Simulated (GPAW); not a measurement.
# CaO (P6_3/mmc): G0W0 on several meshes in GPAW

Aim: the GW shift of CaO (P6_3/mmc) against the k mesh.

Method: LDA and many-body steps on it, plane waves, in GPAW 26.7.0.

## 1. Starting point

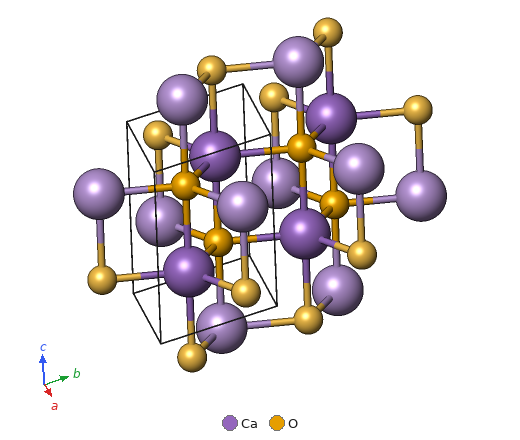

The cell as given, slightly off an axis (calcium purple, oxygen orange). 1×2×1 cells are drawn. Some periodic images of atoms are drawn too.

Structure file:

```cif
data_structure
_symmetry_space_group_name_H-M 'P6_3/mmc'
_symmetry_Int_Tables_number 194
_cell_length_a 3.9920
_cell_length_b 3.9920
_cell_length_c 4.7848
_cell_angle_alpha 90.000
_cell_angle_beta 90.000
_cell_angle_gamma 120.000
_cell_volume 66.03
loop_
_atom_site_label
_atom_site_type_symbol
_atom_site_symmetry_multiplicity
_atom_site_Wyckoff_symbol
_atom_site_fract_x
_atom_site_fract_y
_atom_site_fract_z
_atom_site_occupancy
Ca1 Ca 2 d 0.33333 0.66667 0.75000 1
O1 O 2 c 0.33333 0.66667 0.25000 1
```

The cell and positions are those that the Materials Project relaxed with its own functionals (PBE, PBE+U or r2SCAN), kept fixed. This is not the form that CaO usually takes at ambient conditions.

## 2. Empty states on the mesh, 3×3×4 mesh, 232 bands

This step: GPAW 26.7.0; DFT, LDA, plane waves, PAW.

The sums over transitions need many empty states on a uniform mesh; this step solves for them.

Input file run.py:

```python
import json
import numpy as np
from gpaw.mpi import world
from gpaw import GPAW

calc = GPAW('gs.gpw').fixed_density(kpts={'size': (3, 3, 4), 'gamma': True},
    parallel={'domain': 1, 'band': 1},
    txt='nscf.txt')
calc.diagonalize_full_hamiltonian(nbands=232)
calc.write('full.gpw', mode='all')
res = {}
kpts = calc.get_ibz_k_points()
res['kpts'] = kpts
res['eigenvalues'] = [calc.get_eigenvalues(kpt=k) for k in range(len(kpts))]
res['n_electrons'] = calc.get_number_of_electrons()

if world.rank == 0:
    with open('result.json', 'w') as f:
        json.dump(res, f, default=lambda x: x.tolist())
```

Started as:

```
$ mpirun -n 4 gpaw python run.py
```

Numbers of over 12 decimals in the logs are rounded to 6 here.

Log:

```text
Diagonalizing LCAO Hamiltonian
Converting LCAO to pw mode
convergence criteria:
- Maximum integral of absolute [eigenst]ate change: 4e-08 eV^2 / valence electron
maximum number of iterations: 100

SCF iterations
|iter     |     time |      energy | eigst |  dens |
|iter:   1|  |             | +2.11 |       |
|iter:   2|  |             | +0.76 |       |
|iter:   3|  |             | +0.01 |       |
[...]
|iter:  48|  |             | -6.69 |       |
|iter:  49|  |             | -6.75 |       |
[... further lines of this kind ...]
|iter:  58|  |             | -7.45c|       |
SCF steps: 58
  __  _  _
 | _ |_)|_||  |
 |__||  | ||/\| - 26.7.0

Input parameters:
  mode=PW(ecut=600.0),
  convergence={'density': 1e-06, 'bands': -3},
  gpts=array([24, 24, 28]),
  kpts=MonkhorstPack(size=(3, 3, 4), gamma=True),
  maxiter=100,
  nbands=24,
  occupations=Occupations(name='fermi-dirac', width=0.001, fixmagmom=False),
  parallel={'domain': 1, 'band': 1},
  xc=XC(name='LDA')
Matrix size: 2197x2197
# Writing to full.gpw (mode='all')
  [... matrices ...]

timing:  # [seconds]
  Total: 34.556  # ━━━━━━━━━━━━━━━━━━━━━━━━━━━━━━━━━━━━━━━━━━━━━━━━━━━━━━━━━━
```

It took 51 s on 4 MPI ranks of Arm Neoverse V1, shared host; peak memory 2.2 GiB.

Numbers from this step:

* gap: 3.001 eV
* k of the valence top: 0, 0, 0
* k of the conduction bottom: 0, 0, 0
* least direct gap: 3.001 eV
* k points computed: 10
* lowest point of the top converged band, above the valence top: 118.1721 eV

On this mesh the gap is 3.001 eV.

## 3. 3×3×4

G0W0 replaces the xc potential by the self-energy, built once from these orbitals. Only a window of levels is corrected, while the sums run over the empty bands that the input names.

This step: G0W0 on LDA, plane waves, PAW.

Input file run.py:

```python
import json
import numpy as np
from gpaw.mpi import world
from gpaw.response.g0w0 import G0W0

gw = G0W0('full.gpw',
    filename='gw',
    kpts=[0],
    bands=(14, 18),
    ecut=78,
    nbands=103,
    integrate_gamma='WS',
    ppa=True)
gw.calculate()
res = {mode: {k: v for k, v in r.items() if k != 'sigma_eskwn'}
       for mode, r in gw.all_results.items()}

if world.rank == 0:
    with open('result.json', 'w') as f:
        json.dump(res, f, default=lambda x: x.tolist())
```

Started as:

```
$ mpirun -n 4 gpaw python run.py
```

Log:

```text
Using integrator: PointIntegrator
FrequencyGridDescriptor(from 0.000+0.000j to 0.000+27.211j eV, 2 points)
Nonperiodic BCs:  [False False False]
Using integrator: PointIntegrator
FrequencyGridDescriptor(from 0.000+0.000j to 0.000+27.211j eV, 2 points)
Nonperiodic BCs:  [False False False]
  ___  _ _ _
 |   || | | |
 | | || | | |
 |__ ||_____|
 |___|

BZ k-points: Symmetries present (total): 12

  [... matrices ...]
36 k-points: 3 x 3 x 4 Monkhorst-Pack grid + [0.000000,0.000000,1/8]
10 k-points in the irreducible part of the Brillouin zone
       k-points in crystal coordinates                weights
   0:     0.00000000    0.00000000    0.00000000          1/36
   1:     0.00000000    0.00000000    0.25000000          2/36
   2:     0.00000000    0.00000000    0.50000000          1/36
   3:     0.33333333    0.00000000   -0.25000000          6/36
   4:     0.33333333    0.00000000    0.00000000          6/36
   5:     0.33333333    0.00000000    0.25000000          6/36
   6:     0.33333333    0.00000000    0.50000000          6/36
   7:     0.33333333    0.33333333    0.00000000          2/36
   8:     0.33333333    0.33333333    0.25000000          4/36
   9:     0.33333333    0.33333333    0.50000000          2/36

Distributing spins, k-points and bands (1 x 1 x 4) over 4 processes
Number of blocks: 1

Quasi particle states:
k-points (IBZ indices): [0]
Band range: (14, 18)
  [... matrices ...]
Computational parameters:
Plane wave cut-off: 78 eV
Number of bands: 103
Coulomb cutoff: None
Broadening: 0.1 eV

fxc modes: GW
Kernel: RPA
Using Godby-Needs plasmon-pole approximation:
  Fitting energy: i*E0, E0 = 1.000 Hartree
Summing all q:

Calculating screened Coulomb potential
No Coulomb truncation
FrequencyGridDescriptor(from 0.000+0.000j to 0.000+27.211j eV, 2 points)
Removing empty qpoint cache files...

Calculating chi0 body with:
    Ground state adapter containing:
    Number of spins: 1
    Number of kpoints: 36
    Number of irreducible kpoints: 10
    Number of completely occupied states: 16
    Number of partially occupied states: 16
    Occupied states memory: 3.9375 M / cpu

    Linear response parametrization:
    q_c: [0.0, 0.0, 0.0]
    Number of frequency points: 2
    Planewave cutoff: 78.0
    Number of bands: 103
    Number of planewaves: 109
    Broadening (eta): 1e-06
    comm.size: 4
    kncomm.size: 4
    blockcomm.size: 1

    Memory estimate of potentially large arrays:
        chi0_wGG: 0.362579 M / cpu
Integrating chi0 body.

Symmetries of q_c:
    Direct symmetries (Uq -> q): 12
    Indirect symmetries (TUq -> q): 0
In total 12 allowed symmetries.

  [... matrices ...]
10 groups of equivalent kpoints. 72.222222% reduction.

Integral kind: response function
Integrating chi0 head and wings.

Symmetries of q_c:
    Direct symmetries (Uq -> q): 12
    Indirect symmetries (TUq -> q): 0
In total 12 allowed symmetries.

  [... matrices ...]
10 groups of equivalent kpoints. 72.222222% reduction.

Integral kind: response function wings

Calculating chi0 body with:
    Ground state adapter containing:
    Number of spins: 1
    Number of kpoints: 36
    Number of irreducible kpoints: 10
    Number of completely occupied states: 16
    Number of partially occupied states: 16
    Occupied states memory: 3.9375 M / cpu

[... the further q-points ...]

Results:
f:      Occupation numbers
eps:     KS-eigenvalues [eV]
vxc:     KS vxc [eV]
exx:     Exact exchange [eV]
sigma:   Self-energies [eV]
dsigma:  Self-energy derivatives
Z:       Renormalization factors
qp:      QP-energies [eV]

k-point 0 (0): (0.000, 0.000, 0.000)                GW
band       f     eps     vxc     exx   sigma  dsigma       Z      qp
                                                                   GW
  14   1.000   1.871 -19.059 -24.428   4.301  -0.282   0.780   1.038
  15   1.000   2.983 -20.440 -25.488   4.349  -0.277   0.783   2.435
  16   0.000   5.983  -9.544  -5.246  -3.333  -0.170   0.855   6.809
  17   0.000   9.013 -15.196  -7.623  -4.259  -0.195   0.837  11.786
```

It took 30 s on 4 MPI ranks; peak memory 1.1 GiB.

Numbers from this step:

| Item | Value |
| --- | --- |
| G0W0 gap on the points computed | 4.374 eV |
| least direct G0W0 gap on the computed points | 4.374 eV |
| Z at the valence top | 0.7834 |
| Z at the conduction bottom | 0.8547 |
| starting gap on the mesh | 3.001 eV |
| k of the valence top | 0, 0, 0 |
| k of the conduction bottom | 0, 0, 0 |

The gap on the mesh goes from 3.00 eV to 4.37 eV, a correction of +1.37 eV.

## 4. Empty states on the mesh, 3×3×2 mesh, 113 bands

This step: DFT, LDA, plane waves, PAW.

Input file run.py:

```python
import json
import numpy as np
from gpaw.mpi import world
from gpaw import GPAW

calc = GPAW('gs.gpw').fixed_density(kpts={'size': (3, 3, 2), 'gamma': True},
    nbands=131,
    convergence={'bands': 113},
    txt='nscf.txt')
calc.write('full.gpw', mode='all')
res = {}
kpts = calc.get_ibz_k_points()
res['kpts'] = kpts
res['eigenvalues'] = [calc.get_eigenvalues(kpt=k) for k in range(len(kpts))]
res['n_electrons'] = calc.get_number_of_electrons()

if world.rank == 0:
    with open('result.json', 'w') as f:
        json.dump(res, f, default=lambda x: x.tolist())
```

Started as:

```
$ mpirun -n 4 gpaw python run.py
```

Log:

```text
Diagonalizing LCAO Hamiltonian
Converting LCAO to pw mode
convergence criteria:
- Maximum integral of absolute [eigenst]ate change: 4e-08 eV^2 / valence electron
maximum number of iterations: 100

SCF iterations
|iter     |     time |      energy | eigst |  dens |
|iter:   1|  |             | +4.17 |       |
|iter:   2|  |             | +2.89 |       |
|iter:   3|  |             | +1.74 |       |
[...]
|iter:  10|  |             | -5.98 |       |
|iter:  11|  |             | -6.87 |       |
|iter:  12|  |             | -7.42c|       |
SCF steps: 12
  __  _  _
 | _ |_)|_||  |
 |__||  | ||/\| - 26.7.0

Input parameters:
  mode=PW(ecut=600.0),
  convergence={'bands': 113},
  gpts=array([24, 24, 28]),
  kpts=MonkhorstPack(size=(3, 3, 2), gamma=True),
  maxiter=100,
  nbands=131,
  occupations=Occupations(name='fermi-dirac', width=0.001, fixmagmom=False),
  parallel={},
  xc=XC(name='LDA')
# Writing to full.gpw (mode='all')
  [... matrices ...]

timing:  # [seconds]
  Total: 0.053  # ━━━━━━━━━━━━━━━━━━━━━━━━━━━━━━━━━━━━━━━━━━━━━━━━━━━━━━━━━━━
```

Run time: 17 s. Hardware: 4 MPI ranks; peak memory 0.69 GiB; 66 s of CPU time.

This step gave:

| Item | Value |
| --- | --- |
| gap | 3.001 eV |
| k of the valence top | 0, 0, 0 |
| k of the conduction bottom | 0, 0, 0 |
| least direct gap | 3.001 eV |
| k points computed | 6 |
| lowest point of the top converged band, above the valence top | 67.4182 eV |

On this mesh the gap is 3.001 eV.

## 5. 3×3×2

This step: G0W0 on LDA, plane waves, PAW.

Input file run.py:

```python
import json
import numpy as np
from gpaw.mpi import world
from gpaw.response.g0w0 import G0W0

gw = G0W0('full.gpw',
    filename='gw',
    kpts=[0],
    bands=(14, 18),
    ecut=78,
    nbands=103,
    integrate_gamma='WS',
    ppa=True)
gw.calculate()
res = {mode: {k: v for k, v in r.items() if k != 'sigma_eskwn'}
       for mode, r in gw.all_results.items()}

if world.rank == 0:
    with open('result.json', 'w') as f:
        json.dump(res, f, default=lambda x: x.tolist())
```

Started as:

```
$ mpirun -n 4 gpaw python run.py
```

Log:

```text
Using integrator: PointIntegrator
FrequencyGridDescriptor(from 0.000+0.000j to 0.000+27.211j eV, 2 points)
Nonperiodic BCs:  [False False False]
Using integrator: PointIntegrator
FrequencyGridDescriptor(from 0.000+0.000j to 0.000+27.211j eV, 2 points)
Nonperiodic BCs:  [False False False]
  ___  _ _ _
 |   || | | |
 | | || | | |
 |__ ||_____|
 |___|

BZ k-points: Symmetries present (total): 12

  [... matrices ...]
18 k-points: 3 x 3 x 2 Monkhorst-Pack grid + [0.000000,0.000000,1/4]
6 k-points in the irreducible part of the Brillouin zone
       k-points in crystal coordinates                weights
   0:     0.00000000    0.00000000    0.00000000          1/18
   1:     0.00000000    0.00000000    0.50000000          1/18
   2:     0.33333333    0.00000000    0.00000000          6/18
   3:     0.33333333    0.00000000    0.50000000          6/18
   4:     0.33333333    0.33333333    0.00000000          2/18
   5:     0.33333333    0.33333333    0.50000000          2/18

Distributing spins, k-points and bands (1 x 1 x 4) over 4 processes
Number of blocks: 1

Quasi particle states:
k-points (IBZ indices): [0]
Band range: (14, 18)
  [... matrices ...]
Computational parameters:
Plane wave cut-off: 78 eV
Number of bands: 103
Coulomb cutoff: None
Broadening: 0.1 eV

fxc modes: GW
Kernel: RPA
Using Godby-Needs plasmon-pole approximation:
  Fitting energy: i*E0, E0 = 1.000 Hartree
Summing all q:

Calculating screened Coulomb potential
No Coulomb truncation
FrequencyGridDescriptor(from 0.000+0.000j to 0.000+27.211j eV, 2 points)
Removing empty qpoint cache files...

Calculating chi0 body with:
    Ground state adapter containing:
    Number of spins: 1
    Number of kpoints: 18
    Number of irreducible kpoints: 6
    Number of completely occupied states: 16
    Number of partially occupied states: 16
    Occupied states memory: 3.9375 M / cpu

    Linear response parametrization:
    q_c: [0.0, 0.0, 0.0]
    Number of frequency points: 2
    Planewave cutoff: 78.0
    Number of bands: 103
    Number of planewaves: 109
    Broadening (eta): 1e-06
    comm.size: 4
    kncomm.size: 4
    blockcomm.size: 1

    Memory estimate of potentially large arrays:
        chi0_wGG: 0.362579 M / cpu
Integrating chi0 body.

Symmetries of q_c:
    Direct symmetries (Uq -> q): 12
    Indirect symmetries (TUq -> q): 0
In total 12 allowed symmetries.

  [... matrices ...]
6 groups of equivalent kpoints. 66.666667% reduction.

Integral kind: response function
Integrating chi0 head and wings.

Symmetries of q_c:
    Direct symmetries (Uq -> q): 12
    Indirect symmetries (TUq -> q): 0
In total 12 allowed symmetries.

  [... matrices ...]
6 groups of equivalent kpoints. 66.666667% reduction.

Integral kind: response function wings

Calculating chi0 body with:
    Ground state adapter containing:
    Number of spins: 1
    Number of kpoints: 18
    Number of irreducible kpoints: 6
    Number of completely occupied states: 16
    Number of partially occupied states: 16
    Occupied states memory: 3.9375 M / cpu

[... the further q-points ...]

Results:
f:      Occupation numbers
eps:     KS-eigenvalues [eV]
vxc:     KS vxc [eV]
exx:     Exact exchange [eV]
sigma:   Self-energies [eV]
dsigma:  Self-energy derivatives
Z:       Renormalization factors
qp:      QP-energies [eV]

k-point 0 (0): (0.000, 0.000, 0.000)                GW
band       f     eps     vxc     exx   sigma  dsigma       Z      qp
                                                                   GW
  14   1.000   1.871 -19.059 -24.500   4.358  -0.284   0.779   1.028
  15   1.000   2.983 -20.440 -25.623   4.450  -0.279   0.782   2.410
  16   0.000   5.983  -9.544  -5.209  -3.379  -0.172   0.853   6.799
  17   0.000   9.013 -15.196  -7.613  -4.273  -0.199   0.834  11.774
```

Elapsed: 13 s, on 4 MPI ranks; peak memory 1.1 GiB; 53 s of CPU time.

Numbers from this step:

* G0W0 gap on the points computed: 4.389 eV
* least direct G0W0 gap on the computed points: 4.389 eV
* Z at the valence top: 0.7816
* Z at the conduction bottom: 0.8533
* starting gap on the mesh: 3.001 eV
* k of the valence top: 0, 0, 0
* k of the conduction bottom: 0, 0, 0

Against G0W0 in GPAW (3×3×4 mesh, 103 bands, screening to 78 eV, Godby-Needs plasmon pole), the gap moves by +0.015 eV.

## 6. Side by side

Times are wall times on 4 MPI ranks of Arm Neoverse V1, shared host, good to a factor of about two.

```csv
run,mesh,bands,screening cutoff (eV),DFT gap (eV),gap on the mesh (eV),direct (eV),time
3×3×4,3×3×4,103,78,3.001,4.374,4.374,30 s
3×3×2,3×3×2,103,78,3.001,4.389,4.389,13 s
```

## 7. What came out

```json
{"3×3×4": "4.374 eV", "3×3×2": "4.389 eV", "known limits": "not at the basis limit; coarse k mesh"}
```

What this shows: 3×3×2: +0.015 eV against 3×3×4. Bands and cutoff are finite, so the gap is not at the basis limit. The miss can reach some tenths of an eV and take either sign; the mesh is an error of its own. These stock PAW sets were not made for GW. In the G0W0 runs levels were corrected at 1 k point alone, so a gap called «on the mesh» is the least over those, and an edge elsewhere would be missed. The 3×3×4 mesh is coarse for this cell, which bears on the long-range parts of exchange and screening.

[Paths, hosts, dates, memory and timing lines, banners, echoed tables and standing remarks are left out of the program output.]

[Logs are printed without paths, hosts, clocks, repeated set-up lines and the standing remarks that a program may print on its own settings, such as how far it seeks lower states.]

[Runs of the session that timed out or met a known fault of the program may be left out.]

[Hosts, paths, dates, database ids (printed as entryN), source tags and the programs' standing remarks are cut or masked in the printed files.]
